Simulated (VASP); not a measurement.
# A VASP study of KTlIF (revPBE): structure first, properties next, part 3 of 6

Aim: relax KTlIF, then compute properties on the relaxed cell. The cell is invented: it takes the structure of a Materials Project entry for KNaICl (space group 123 there), with some of its atoms replaced by other elements, volume scaled by an estimate. It may not be a known or stable phase.

VASP 6.6.1, plane waves and PAW; the level of theory is named at each step.

So far, gap on the k-mesh (eV): step 2 (rough relaxation of the start cell) 2.70; step 3 (relaxing cell and atoms (revPBE)) 3.10. The relaxed cell has a = 4.822, c = 6.822 Å (conventional setting).

## Step 5: Bands along the symmetry lines (revPBE)

Level of this step: revPBE; plane waves and PAW (Tl_d, I, K_sv, F); invented cell (VASP).

The mesh alone shows little of the dispersion and can miss band extrema, so KPOINTS_OPT adds a path through the symmetry points after the self-consistent cycle.

Input file INCAR:

```
SYSTEM = KTlIF
PREC = Accurate
ENCUT = 520
EDIFF = 1E-06
NELM = 100
ISMEAR = -1
SIGMA = 0.05
LREAL = .FALSE.
ALGO = Normal
GGA = RE
NBANDS = 32
LORBIT = 11
LWAVE = .FALSE.
LCHARG = .FALSE.
KPAR = 2
```

Input file POSCAR:

```
KTlIF
1.0
    4.8223731690      0.0000000000      0.0000000000
    0.0000000000      4.8223731690      0.0000000000
    0.0000000000      0.0000000000      6.8215966159
Tl I K F
1 1 1 1
Direct
    0.0000000000      0.0000000000      0.0000000000
    0.5000000000      0.5000000000      0.0000000000
    0.5000000000      0.5000000000      0.5000000000
    0.0000000000      0.0000000000      0.5000000000
```

Input file KPOINTS:

```
Automatic mesh
0
Gamma
5 5 4
0 0 0
```

Input file KPOINTS_OPT:

```
Line mode
16
Line-mode
Reciprocal
  0.00000000   0.00000000   0.00000000 GAMMA
  0.00000000   0.50000000   0.00000000 X

  0.00000000   0.50000000   0.00000000 X
  0.50000000   0.50000000   0.00000000 M

  0.50000000   0.50000000   0.00000000 M
  0.00000000   0.00000000   0.00000000 GAMMA

  0.00000000   0.00000000   0.00000000 GAMMA
  0.00000000   0.00000000   0.50000000 Z

  0.00000000   0.00000000   0.50000000 Z
  0.00000000   0.50000000   0.50000000 R

  0.00000000   0.50000000   0.50000000 R
  0.50000000   0.50000000   0.50000000 A

  0.50000000   0.50000000   0.50000000 A
  0.00000000   0.00000000   0.50000000 Z

  0.00000000   0.50000000   0.00000000 X
  0.00000000   0.50000000   0.50000000 R

  0.50000000   0.50000000   0.00000000 M
  0.50000000   0.50000000   0.50000000 A
```

PAW data sets: Tl_d, I, K_sv and F (PBE family, release 64).

Run with:

```console
$ mpirun -np 2 vasp_std
```

Log:

```text
[... set-up lines as in an earlier step ...]
 entering main loop
       N       E                     dE             d eps       ncg     rms          rms(c)
DAV:   1     0.222652869382E+03    0.22265E+03   -0.16123E+04  1152   0.956E+02
DAV:   2     0.154197209120E+01   -0.22111E+03   -0.21246E+03  1344   0.250E+02
DAV:   3    -0.134562269505E+02   -0.14998E+02   -0.14913E+02  1680   0.555E+01
DAV:   4    -0.138456922198E+02   -0.38947E+00   -0.38836E+00  1664   0.691E+00
DAV:   5    -0.138560012283E+02   -0.10309E-01   -0.10309E-01  1584   0.889E-01    0.751E+00
DAV:   6    -0.118354781496E+02    0.20205E+01   -0.63109E+00  1344   0.829E+00    0.349E+00
DAV:   7    -0.117232971069E+02    0.11218E+00   -0.22279E-01  1320   0.201E+00    0.215E+00
DAV:   8    -0.116659237693E+02    0.57373E-01   -0.17431E-01  1248   0.223E+00    0.346E-01
DAV:   9    -0.116739759930E+02   -0.80522E-02   -0.26943E-02  1464   0.643E-01    0.233E-01
DAV:  10    -0.116771265341E+02   -0.31505E-02   -0.27992E-03  1280   0.254E-01    0.111E-01
DAV:  11    -0.116780330681E+02   -0.90653E-03   -0.22258E-03  1304   0.205E-01    0.498E-02
DAV:  12    -0.116780514126E+02   -0.18344E-04   -0.35464E-04  1472   0.694E-02    0.246E-02
DAV:  13    -0.116780576339E+02   -0.62214E-05   -0.43401E-05  1336   0.256E-02    0.682E-03
DAV:  14    -0.116780624473E+02   -0.48133E-05   -0.12493E-05  1344   0.155E-02    0.738E-03
DAV:  15    -0.116780628059E+02   -0.35865E-06   -0.18883E-06  1344   0.534E-03
   1 F= -.11678063E+02 E0= -.11678063E+02  d E =-.193368E-10
 Start KPOINTS_OPT (optional k-point list driver)
k-point batch [1-18\144]
       N       E                     dE             ncg
DAV:   1    -0.160967077532E+04   -0.93350E+04     1160
DAV:   2    -0.546281118012E+04   -0.38531E+04     1360
DAV:   3    -0.573376017271E+04   -0.27095E+03     1696
DAV:   4    -0.574038676132E+04   -0.66266E+01     1768
DAV:   5    -0.574061834209E+04   -0.23158E+00     1576
DAV:   6    -0.574062126693E+04   -0.29248E-02     1544
DAV:   7    -0.574062135560E+04   -0.88669E-04     1672
DAV:   8    -0.574062135689E+04   -0.12907E-05     1144
DAV:   9    -0.574062135696E+04   -0.68965E-07      992
[...]
k-point batch [127-144\144]
       N       E                     dE             ncg
DAV:   1    -0.180921666323E+04   -0.20706E+05     1168
DAV:   2    -0.554658596897E+04   -0.37374E+04     1368
DAV:   3    -0.580013344918E+04   -0.25355E+03     1760
DAV:   4    -0.580767624882E+04   -0.75428E+01     1688
DAV:   5    -0.580788819453E+04   -0.21195E+00     1608
DAV:   6    -0.580789068123E+04   -0.24867E-02     1592
DAV:   7    -0.580789075693E+04   -0.75699E-04     1616
DAV:   8    -0.580789075831E+04   -0.13788E-05     1280
DAV:   9    -0.580789075839E+04   -0.80609E-07      992
```

Run time: 2.7 min. Hardware: 2 MPI ranks of Intel Xeon Platinum 8259CL at 2.50GHz (Skylake/Cascade Lake), shared host; peak memory 0.7 GiB; 5.3 min of CPU time.

From OUTCAR (step 5):

```text
   k-points           NKPTS =     18   k-points in BZ     NKDIM =     18   number of bands    NBANDS=     32

   NELECT =      36.0000    total number of electrons

 E-fermi :   1.0829

 k-point     1 :       0.0000    0.0000    0.0000
  band No.  band energies     occupation
    ...
     14      -1.6861      2.00000
     15      -1.6861      2.00000
     16      -0.6791      2.00000
     17      -0.5818      2.00000
     18      -0.5818      2.00000
     19       4.3030      0.00000
     20       4.5344      0.00000
     21       5.6049      0.00000
     22       5.9679      0.00000
     23       5.9679      0.00000
    ...

  Total        0.0105131      0.0105131      0.0288134      0.0000000     -0.0000000     -0.0000000
  in kB        0.1061781      0.1061781      0.2910034      0.0000000     -0.0000000     -0.0000000
  external PRESSURE =       0.1677865 kB  Pullay stress =       0.0000000 kB

  FREE ENERGIE OF THE ION-ELECTRON SYSTEM (eV)
  ---------------------------------------------------
  free  energy   TOTEN  =       -11.6780628059 eV

  energy  without entropy=      -11.6780628059  energy(sigma->0) =      -11.67806281

[... 9 parts as in an earlier step ...]

[... 8 further parts left out ...]
```

Spin-orbit coupling is off here; with elements this heavy it splits and shifts levels by tenths of an eV or more.

Numbers from this step:

| Item | Value |
| --- | --- |
| bands | 32 |
| Fermi energy | 1.083 eV |
| pressure | 0.01678 GPa |
| least gap on mesh and path | 2.700 eV |
| least direct gap on mesh and path | 2.703 eV |
| valence top at k | 0, 0.5, 0.5 |
| conduction bottom at k | 0, 0.5, 0 |
| least direct gap at k | 0, 0.5, 0.5 |

The electronic bands at the labelled points (eV, zero at the valence-band top; v1 is the highest filled band, c1 the lowest empty one):

```
    point     v4     v3     v2     v1    c1    c2    c3    c4
        Γ  -1.78  -0.78  -0.68  -0.68  4.21  4.44  5.51  5.87
        X  -0.91  -0.86  -0.72  -0.10  2.70  3.52  3.65  5.63
        M  -1.49  -0.87  -0.75  -0.75  4.54  5.49  5.49  5.97
        Γ  -1.78  -0.78  -0.68  -0.68  4.21  4.44  5.51  5.87
        Z  -1.79  -0.69  -0.69  -0.62  3.46  5.78  5.85  5.85
        R  -0.79  -0.75  -0.72   0.00  2.70  2.99  3.63  6.26
        A  -1.77  -0.78  -0.78  -0.60  3.87  5.89  5.89  5.96
        Z  -1.79  -0.69  -0.69  -0.62  3.46  5.78  5.85  5.85
jump to X  -0.91  -0.86  -0.72  -0.10  2.70  3.52  3.65  5.63
        R  -0.79  -0.75  -0.72   0.00  2.70  2.99  3.63  6.26
jump to M  -1.49  -0.87  -0.75  -0.75  4.54  5.49  5.49  5.97
        A  -1.77  -0.78  -0.78  -0.60  3.87  5.89  5.89  5.96
```

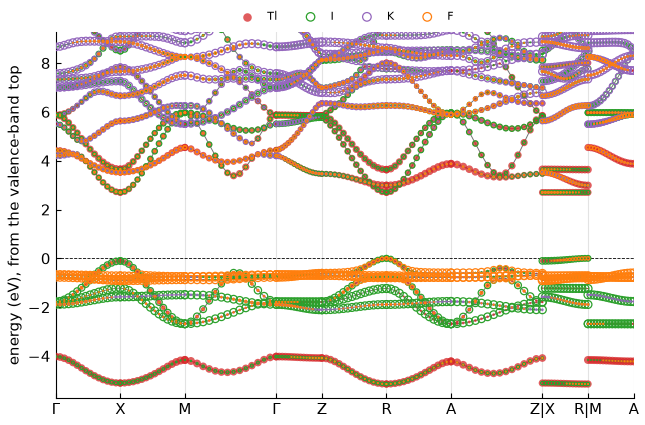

Electronic bands along the path; dots are coloured as in the legend, and their area grows with the weight.

The path lowers the gap by 0.39 eV against the mesh alone, so a band edge lies off the mesh.

## Step 6: Total and projected DOS (revPBE)

A density of states needs more k-points than a total energy; ISMEAR = -5 takes tetrahedra, and LORBIT projects the states on the PAW spheres. The mesh is finer than in the run before.

Changes to INCAR since step 5:

```diff
@@ -5,3 +5,3 @@
 NELM = 100
-ISMEAR = -1
+ISMEAR = -5
 SIGMA = 0.05
@@ -15 +15,2 @@
 KPAR = 2
+NEDOS = 2001
```

POSCAR is that of step 5.

Input file KPOINTS:

```
Automatic mesh
0
Gamma
7 7 5
0 0 0
```

Run with:

```console
$ mpirun -np 2 vasp_std
```

Log:

```text
[... set-up lines as in an earlier step ...]
 entering main loop
       N       E                     dE             d eps       ncg     rms          rms(c)
DAV:   1     0.221019673461E+03    0.22102E+03   -0.16082E+04  1928   0.952E+02
DAV:   2     0.131871606613E+01   -0.21970E+03   -0.21276E+03  2232   0.250E+02
DAV:   3    -0.134882105079E+02   -0.14807E+02   -0.14730E+02  2832   0.555E+01
DAV:   4    -0.138445549721E+02   -0.35634E+00   -0.35516E+00  2784   0.684E+00
DAV:   5    -0.138553103092E+02   -0.10755E-01   -0.10755E-01  2608   0.838E-01    0.751E+00
DAV:   6    -0.118349605090E+02    0.20203E+01   -0.63307E+00  2240   0.830E+00    0.349E+00
DAV:   7    -0.117225321483E+02    0.11243E+00   -0.22120E-01  2264   0.202E+00    0.215E+00
DAV:   8    -0.116649941825E+02    0.57538E-01   -0.17071E-01  2200   0.225E+00    0.355E-01
DAV:   9    -0.116732416935E+02   -0.82475E-02   -0.28776E-02  2416   0.669E-01    0.233E-01
DAV:  10    -0.116762876973E+02   -0.30460E-02   -0.27218E-03  2232   0.247E-01    0.115E-01
DAV:  11    -0.116772781250E+02   -0.99043E-03   -0.24319E-03  2176   0.214E-01    0.495E-02
DAV:  12    -0.116772924186E+02   -0.14294E-04   -0.37228E-04  2440   0.718E-02    0.252E-02
DAV:  13    -0.116772981577E+02   -0.57391E-05   -0.46506E-05  2216   0.274E-02    0.670E-03
DAV:  14    -0.116773029568E+02   -0.47991E-05   -0.13617E-05  2232   0.162E-02    0.759E-03
DAV:  15    -0.116773032393E+02   -0.28251E-06   -0.16262E-06  2304   0.503E-03
   1 F= -.11677303E+02 E0= -.11677303E+02  d E =0.000000E+00
```

It took 55 s on 2 MPI ranks; peak memory 0.68 GiB.

Parts of OUTCAR (step 6):

```text
   k-points           NKPTS =     30   k-points in BZ     NKDIM =     30   number of bands    NBANDS=     32

   NELECT =      36.0000    total number of electrons

 E-fermi :   0.0187

 k-point     1 :       0.0000    0.0000    0.0000
  band No.  band energies     occupation
    ...
     14      -1.6855      2.00000
     15      -1.6855      2.00000
     16      -0.6790      2.00000
     17      -0.5818      2.00000
     18      -0.5818      2.00000
     19       4.3031      0.00000
     20       4.5346      0.00000
     21       5.6054      0.00000
     22       5.9681      0.00000
     23       5.9681      0.00000
    ...

  Total        0.0172214      0.0172214      0.0266259      0.0000000     -0.0000000      0.0000000
  in kB        0.1739287      0.1739287      0.2689102      0.0000000     -0.0000000      0.0000000
  external PRESSURE =       0.2055892 kB  Pullay stress =       0.0000000 kB

  FREE ENERGIE OF THE ION-ELECTRON SYSTEM (eV)
  ---------------------------------------------------
  free  energy   TOTEN  =       -11.6773032393 eV

  energy  without entropy=      -11.6773032393  energy(sigma->0) =      -11.67730324

[... 7 parts as in an earlier step ...]

[... 10 further parts left out ...]
```

Numbers from this step:

```yaml
irreducible_k_points: 30
fermi_energy: 0.0187 eV
pressure: 0.02056 GPa
valence_top_at_k: 0.4286, 0, 0.4
conduction_bottom_at_k: 0.4286, 0, 0
least_direct_gap_at_k: 0.4286, 0, 0.4
gap_on_the_k_mesh: 2.925 eV
least_direct_gap_on_the_k_mesh: 2.932 eV
```

The density of states has structure finer than the step of the table below, so its rows give means over 2 eV, whole bins alone (the curve runs from -12.0 to 7.38 eV). Peaks (eV: height): total -11.6: 11.8, -10.2: 82.7, -0.7: 29.6; F p -0.7: 20.6; I p -1.7: 3.31, -0.5: 0.972; Tl p -1.8: 0.144, 3.5: 1.07, 5.5: 0.577, 6.0: 0.326; Tl s -4.6: 2.37, -0.5: 0.531.

States under -12.0 eV and over 7.4 eV are left out. Table of density of states by energy, zero at the valence-band top; means over each step; values in states/eV/cell:

```
energy (eV)   total      F p      I p     Tl p     Tl s      I s     Tl d
        -10    4.99   1.0e-4  0.00239   1.1e-4   2.5e-4   0.0426     4.76
         -8       0        0        0        0        0        0        0
         -6  0.0207   6.4e-5  0.00192   9.9e-6  0.00955   5.9e-5        0
         -4   0.979  0.00351   0.0668  0.00112    0.495   0.0124  0.00216
         -2    2.44   0.0688     1.06   0.0510   0.0386  0.00196   0.0118
          0    3.56     2.08    0.284   0.0137    0.118  0.00203  0.00645
          2  0.0188   2.0e-4   3.5e-4  0.00437   9.4e-5   7.8e-4        0
          4    2.30   0.0518    0.106    0.557   0.0113   0.0310  0.00432
          6    2.71   0.0514    0.137    0.254  0.00819  0.00847   0.0253
```

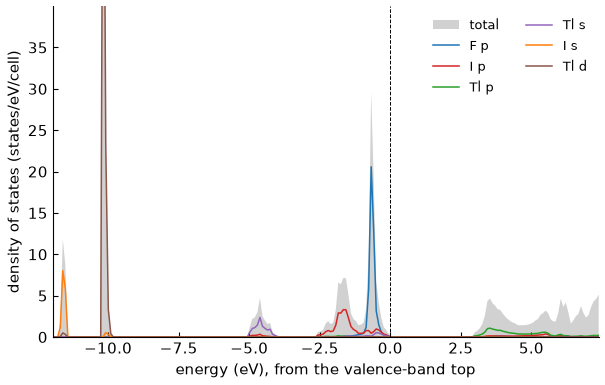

Density of states, plotted against energy. The peaks of deep states run off the scale.

The gap on this mesh is 2.93 eV, over the 2.70 eV of the band run, since this mesh misses a band edge. In the top eV of the valence band the largest shares in the PAW spheres are F p 59 % and I p 8 %. The rest lies in smaller channels or between the spheres.

[end of part 3 of 6]

[Lines on the potential files, build, host, timing and source positions are cut from VASP's logs without a mark.]

[Logs are printed without paths, hosts, clocks, repeated set-up lines and the standing remarks that a program may print on its own settings, such as how far it seeks lower states.]

[Hosts, paths, dates, database ids (printed as entryN), source tags and the programs' standing remarks are cut or masked in the printed files.]

[A measured line is paired with the nearest computed mode of its activity, which favours agreement.]

[In band tables of VASP the shares of atoms and orbitals are scaled to a sum of 1 inside the atoms' spheres.]
